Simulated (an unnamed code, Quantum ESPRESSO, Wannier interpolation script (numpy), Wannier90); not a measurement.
# FeNi3: intrinsic Hall effects, part 3 of 3

How large a transverse current does the Berry curvature of FeNi3 drive, and how does it follow the filling?

Quantum ESPRESSO and Wannier90; PBE, plane waves, spinors with spin–orbit coupling; Wannier interpolation.

So far. Step 2 (The state with spin–orbit coupling): The run ends ferromagnetic, in the typed pattern.

## 9. Interpolation on dense meshes

Level of this step: Wannier interpolation of PBE plane-wave DFT on spinors with spin-orbit coupling, PseudoDojo norm-conserving fully relativistic potentials; rigid bands, intrinsic parts; majority spin along the axis (Wannier interpolation script (numpy)).

The Berry curvature peaks sharply where spin–orbit coupling splits states near the Fermi energy, so the sum is repeated on finer meshes, and a temperature smooths the occupation step.

A script takes Wannier90's subspace and gauge as they are, with no iterations of its own, and reads the exact spin matrices. Pairs of states closer than 0.02 eV are damped in the spin and orbital sums (the key broadening serves the optics alone). Meshes are rounded to multiples of the Wannier mesh, and the results are averaged over the point group, which imposes its zeros and equalities. Vectors are given as (σ_yz, σ_zx, σ_xy). The axis is that of the majority spin, which the programs print as a positive magnetization (up less down electrons); the magnetic moment of electrons points against their spin, so papers that count along it give the other sign.

berry.in

```
seed = w
model = wannier90
reduce_mesh = true
fermi_energy = 18.60232
temperature = 300
threads = 8
electrons = 38
moments = 2.112 2.112 -0.000  0.501 0.501 -0.000  0.501 0.501 0.000  0.501 0.501 -0.000
meshes = 16 16 16  32 32 32  52 52 52
outer_window = 9.24 72.49
frozen_window = 9.24 21.6
broadening = 0.2
plane = -0.5 -0.0 -0.5  1 0 0  0 0 1
plane_points = 61
node_window = 0.2
node_mesh = 10
```

Launch:

```
python berry.py berry.in
```

What it wrote:

```text
Wannier interpolation of Berry-phase quantities

 bands 146, functions 72, k-points 64 (4 4 4), neighbours 6
 states in the outer window: 136 to 144; frozen: 44 to 48
 subspace: Omega_I = 36.2069 A^2 [...]; least singular value of the projections 2.76e-01; [...]; share on the trial orbitals 0.9763
 total spread 67.3852 A^2
   n      centre (A)                     spread (A^2)
   1    0.0000    0.0000    0.0000     1.6357
   2    0.0000    0.0000    0.0000     1.6357
   3    0.0000    0.0000    0.0000     1.5460
   4    0.0000    0.0000    0.0000     1.5460
   5    0.0000    0.0000    0.0000     1.5460
   6    0.0000    0.0000    0.0000     1.5460
[...]
sums are averaged over 8 operations of the point group (4 with time reversal)
 Fermi level of the model for 38 electrons at 300 K: 18.6087 eV (+6 meV from the typed one)
 model ready after 27 s

 anomalous Hall conductivity at the Fermi level (S/cm)
   mesh            T = 0: yz          zx          xy    |  T: yz          zx          xy       seconds   points summed
   16   16   16         40.1        40.1         0.0  |        27.8        27.8         0.0      16.2      4096
   32   32   32        252.3       252.3         0.0  |       493.0       493.0         0.0      27.1      6720
   52   52   52        395.8       395.8         0.0  |       104.1       104.1         0.0      82.4     21952
 mesh 16 16 16: spin Hall z:xy x:yz y:zx    1475.5     793.6     667.7; orbital    1215.3    1178.9    1149.5; Nernst  -0.218  -0.218   0.000
 mesh 32 32 32: spin Hall z:xy x:yz y:zx    1754.9     863.8     872.7; orbital    1201.3    1146.5    1137.4; Nernst   1.023   1.023   0.000
 mesh 52 52 52: spin Hall z:xy x:yz y:zx    1648.1     819.9     844.9; orbital    1204.5    1152.4    1139.1; Nernst  -0.244  -0.244   0.000
 largest part removed by the averaging on the shifted mesh 16 16 16 (noise of model and mesh): ahc 15, shc 271, ohc 27

 at the Fermi level, T = 300 K: states below 38.000, density of states 3.410 /eV a cell
 anomalous Nernst conductivity yz zx xy (A/(m K)):    -0.244    -0.244     0.000
 plasma energies xx yy zz (eV):    5.610    5.610    5.626
 spin moment of the model (muB):    3.501    3.501    0.000
 orbital moment about the atoms (muB):   0.1426   0.1426   0.0000
 spin Hall conductivity ((hbar/e) S/cm); rows current, columns field
   x         0.0        0.0      623.8
             0.0        0.0      819.9
          -631.4     -844.9        0.0
   y         0.0        0.0     -819.9
             0.0        0.0     -623.8
           844.9      631.4        0.0
   z        16.8     1648.1        0.0
         -1648.1      -16.8        0.0
             0.0        0.0        0.0
 orbital (atom-centred) Hall conductivity ((hbar/e) S/cm); rows current, columns field
   x         0.0        0.0        7.5
             0.0        0.0     1152.4
           -41.3    -1139.1        0.0
   y         0.0        0.0    -1152.4
             0.0        0.0       -7.5
          1139.1       41.3        0.0
   z       -23.1     1204.5        0.0
         -1204.5       23.1        0.0
             0.0        0.0        0.0
[...]
curvature map on 61 x 61 points: largest |Omega| x y z (A^2)     1004.3      118.0      673.7

 touching points of neighbouring bands within 0.2 eV: 18 found (72 s; the search isn't exhaustive)
    k (fractional)              lower band  E-EF (eV)  Chern number
   0.0238  -0.0238  -0.0806       35       0.092 line or unresolved
   0.1113   0.0175   0.0000       35      -0.028       -1
   0.0175   0.1113   0.0000       35      -0.028       -1
  -0.4851  -0.4851  -0.5000       41       0.091       +1
   0.0739  -0.0739   0.0340       35      -0.002 line or unresolved
  -0.0739   0.0739   0.0340       35      -0.002 line or unresolved
   0.0183  -0.0183   0.0896       35       0.063 line or unresolved
  -0.0691  -0.0691  -0.5000       39       0.008 line or unresolved
  -0.4282  -0.5000   0.2336       38      -0.068 line or unresolved
  -0.5000  -0.4282   0.2336       38      -0.068 line or unresolved
   0.4787   0.4787   0.4047       38      -0.086 line or unresolved
   0.3943  -0.4736   0.4733       38      -0.016 line or unresolved
  -0.4736   0.3943   0.4733       38      -0.016 line or unresolved
  -0.4026  -0.4028   0.4489       38       0.083 line or unresolved
   0.4282   0.5000  -0.2336       38      -0.068 line or unresolved
   0.5000   0.4282  -0.2336       38      -0.068 line or unresolved
  -0.0176   0.0176  -0.4647       39      -0.041 line or unresolved
   0.0176  -0.0176  -0.4647       39      -0.041 line or unresolved

 done after 266 s
```

Wall time 4.4 min (8 threads of Arm Neoverse N1, shared host); peak memory 0.99 GiB.

The model follows the run's bands within 1.5 eV of the Fermi energy to 6.8 meV r.m.s. and 104 meV at worst, inside the 50 and 400 meV that were set as limits.

On the meshes from coarse to fine the Hall conductivity along the spin axis at 300 K reads 39, 697 and 147 S/cm. The last step changes it by about 374 %, so the sum is not converged.

T = 300 K, mesh [52, 52, 52]. The anomalous Hall conductivity, yz = zx by shift of the Fermi energy, zero at the neutral filling:

```
shift of the Fermi energy (eV)  anomalous Hall conductivity, yz = zx (S/cm)
                          -1.4                                         -495
                          -1.2                                         -556
                          -1.0                                        -2104
                          -0.8                                         -475
                          -0.6                                         -411
                          -0.4                                         -242
                          -0.2                                        -39.2
                           0.0                                          104
                           0.2                                          125
                           0.4                                         -500
                           0.6                                          168
                           0.8                                          574
                           1.0                                        -19.1
                           1.2                                          189
                           1.4                                         3032
```

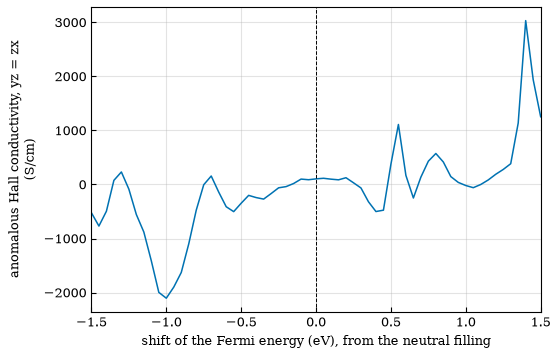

Anomalous Hall conductivity, yz = zx against shift of the Fermi energy.

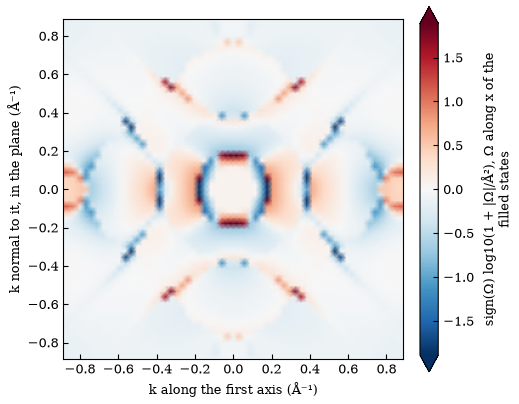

Sign(Ω) log10(1 + |Ω|/Å²), Ω along x of the filled states over k along [1.0, 0.0, 0.0] and k along [0.0, 0.0, 1.0].

Touching points found near the Fermi energy:

```
     k1       k2       k3  lower band of the model  E - EF (eV)  Chern number (0: line or unresolved)
 0.0238  -0.0238  -0.0806                       35        0.092                                     0
 0.1113   0.0175        0                       35       -0.028                                    -1
 0.0175   0.1113        0                       35       -0.028                                    -1
-0.4851  -0.4851     -0.5                       41        0.091                                     1
 0.0739  -0.0739    0.034                       35       -0.002                                     0
-0.0739   0.0739    0.034                       35       -0.002                                     0
 0.0183  -0.0183   0.0896                       35        0.063                                     0
-0.0691  -0.0691     -0.5                       39        0.008                                     0
-0.4282     -0.5   0.2336                       38       -0.068                                     0
   -0.5  -0.4282   0.2336                       38       -0.068                                     0
 0.4787   0.4787   0.4047                       38       -0.086                                     0
 0.3943  -0.4736   0.4733                       38       -0.016                                     0
-0.4736   0.3943   0.4733                       38       -0.016                                     0
-0.4026  -0.4028   0.4489                       38        0.083                                     0
 0.4282      0.5  -0.2336                       38       -0.068                                     0
    0.5   0.4282  -0.2336                       38       -0.068                                     0
-0.0176   0.0176  -0.4647                       39       -0.041                                     0
 0.0176  -0.0176  -0.4647                       39       -0.041                                     0
```

Lorentzian half width 0.2 eV; sound only where both levels lie in the frozen window. Table of interband conductivity by photon energy:

```
photon energy (eV)  Re xx = Re yy (S/cm)  Re zz (S/cm)  Re yz = Re zx (S/cm)  Im yz = Im zx (S/cm)
              0.00                  4938          4850                    -9                     0
              1.00                  6106          6100                   -40                    52
              2.00                  6415          6418                  -104                   -97
              3.00                  4926          4927                    14                   -82
              4.00                  3417          3417                    20                   -50
              5.00                  3354          3354                    43                   -39
              6.00                  3695          3694                    27                    16
```

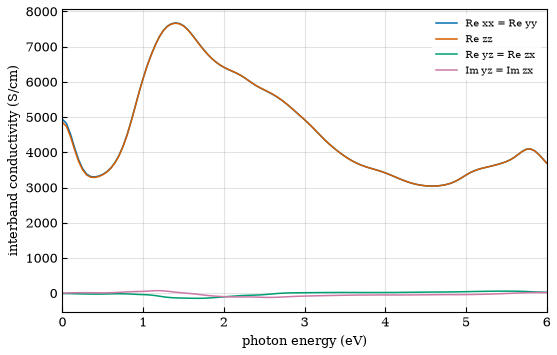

Interband conductivity, plotted against photon energy.

## 10. Spin Hall conductivity by postw90

postw90 gives one component by its own formula, as a check of size and sign.

w.win

```
(the same file with)
berry = true
berry_task = shc
shc_method = qiao
berry_kmesh = 16 16 16
shc_alpha = 1
shc_beta = 2
shc_gamma = 3
kubo_adpt_smr = false
kubo_smr_fixed_en_width = 0.1
fermi_energy_min = 17.6023
fermi_energy_max = 19.6023
fermi_energy_step = 0.1
```

Launch:

```
OMP_NUM_THREADS=1 mpirun -n 8 postw90.x w > shc.out
```

What it wrote:

```text
[excerpt: banners, tables of k-points and intermediate centres left out]
                                    SYSTEM
                                    ------
                              Lattice Vectors (Ang)
                    a_1     3.545000   0.000000   0.000000
                    a_2     0.000000   3.545000   0.000000
                    a_3     0.000000   0.000000   3.545000
                   Unit Cell Volume:      44.55010  (Ang^3)
                        Reciprocal-Space Vectors (Ang^-1)
                    b_1     1.772408   0.000000   0.000000
                    b_2     0.000000   1.772408   0.000000
                    b_3     0.000000   0.000000   1.772408
 *----------------------------------------------------------------------------*
 |   Site       Fractional Coordinate          Cartesian Coordinate (Ang)     |
 +----------------------------------------------------------------------------+
 | fe   1   0.00000   0.00000   0.00000   |    0.00000   0.00000   0.00000    |
 | ni   1   0.00000   0.50000   0.50000   |    0.00000   1.77250   1.77250    |
 | ni   2   0.50000   0.00000   0.50000   |    1.77250   0.00000   1.77250    |
 | ni   3   0.50000   0.50000   0.00000   |    1.77250   1.77250   0.00000    |
 *----------------------------------------------------------------------------*
 *-------------------------------- POSTW90 -----------------------------------*
 |  Number of Wannier Functions               :                72             |
 |  Number of electrons per state             :                 1             |
 |  Scissor shift applied to conduction bands :             0.000             |
 |  Number of valence bands                   :       not defined             |
 |  Fermi energy     :      21 steps from   17.602 to   19.602 eV             |
[... cut ...]
 +----------------------------------------------------------------------------+
 | Completeness relation is fully satisfied [Eq. (B1), PRB 56, 12847 (1997)]  |
 +----------------------------------------------------------------------------+
 |                  b_k Vectors (Ang^-1) and Weights (Ang^2)                  |
 |                  ----------------------------------------                  |
 |            No.         b_k(x)      b_k(y)      b_k(z)        w_b           |
 |            ---        --------------------------------     --------        |
 +----------------------------------------------------------------------------+
 |                           b_k Directions (Ang^-1)                          |
 |                           -----------------------                          |
 |            No.           x           y           z                         |
 |            ---        --------------------------------                     |
 +----------------------------------------------------------------------------+
 Reading restart information from file w.chk :
 written on   at 19:49:00 ... done
 Reading overlaps from w.mmn in get_AA_R
 Reading spin matrices from w.spn in get_SS_R : Created
 Reading spin matrices from w.spn in get_SHC_R : Created
 Reading overlaps from w.mmn in get_SHC_R
 Properties calculated in module  b e r r y
   * Spin Hall Conductivity
     Qiao's SHC (Phys.Rev.B 98.214402)
     Fermi energy scan
 Calculation started
 Interpolation grid: 16 16 16
 Using fixed smearing
       fixed smearing width    0.100 eV
 Output data files related to Spin Hall conductivity:
   * w-shc-fermiscan.dat
 All done: postw90 exiting
```

Hardware: 8 MPI ranks.

The component asked for, z:xy, has its spin off the axis of the moments.

T = 0 K, mesh [16, 16, 16]. Spin Hall conductivity, z:xy against shift of the Fermi energy, zero at the Fermi energy typed for the model:

```
shift of the Fermi energy (eV)  spin Hall conductivity, z:xy ((hbar/e) S/cm)
                        -1.000                                           974
                        -0.900                                          1071
                        -0.800                                           897
                        -0.700                                           370
                        -0.600                                           262
                        -0.500                                           324
                        -0.400                                           154
                        -0.300                                           394
                        -0.200                                           415
                        -0.100                                           484
                         0.000                                           829
                         0.100                                           898
                         0.200                                           559
                         0.300                                           532
                         0.400                                           577
                         0.500                                           992
                         0.600                                           906
                         0.700                                           744
                         0.800                                           894
                         0.900                                          1445
                         1.000                                           360
```

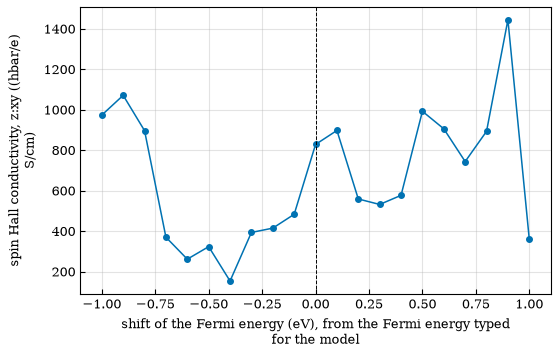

Spin Hall conductivity, z:xy against shift of the Fermi energy.

The scan is centred on the Fermi energy typed for the model. At zero temperature and on this coarse mesh it is a rough check: at zero shift it gives 829, and the dense sum at 300 K gave 1648 for this component. The two also damp close pairs of states differently (0.1 and 0.02 eV), which matters where spin–orbit splittings are that small.

## 11. Outcome

| Property | Result |
| --- | --- |
| state | ferromagnetic |
| anomalous Hall conductivity at 300 K (yz, zx, xy) | 104, 104, 0 S/cm |
| anomalous Nernst conductivity at 300 K | -0.24, -0.24, 0 A/(m K), in doubt |
| Wannier functions | 72, miss along the path 6.8 meV r.m.s. near the Fermi energy |

At 300 K the intrinsic Hall conductivity along the spin axis is 147 S/cm (in doubt, see below). In doubt: the Hall value (not converged in the mesh) and the Nernst value (not converged in the mesh). A shift of the Fermi energy by ±0.1 eV moves the largest component between 88.1 and 115 S/cm. The curvature is concentrated in small spots (up to 1004 Å² on the map), which is why the sums need dense meshes. The search found 3 touching points with a Chern number within 0.2 eV of the Fermi energy; their charges sum to -1, so the list is not whole. No headline spin Hall value is taken, since the listed components don't have their spin along these moments. Only the intrinsic part is computed; wherever there are carriers, scattering adds side-jump and skew parts of either sign. The typed magnetic state was kept; it was not shown to be the lowest, and a real sample may order otherwise.

[Logs and program files are shortened in this print: banners, set-up blocks, solver, clock and traceback lines can be left out without a mark of their own.]

[Logs are printed without paths, hosts, clocks, repeated set-up lines and the standing remarks that a program may print on its own settings, such as how far it seeks lower states.]

[Hosts, paths, dates, database ids (printed as entryN), source tags and the programs' standing remarks are cut or masked in the printed files.]

[Where a cell is said to come from a database of computed structures, the database is the Materials Project.]

[Lattice constants of own cells that a recipe calls measured were typed without a cited source.]

[This study's Quantum ESPRESSO runs used version 7.5.]
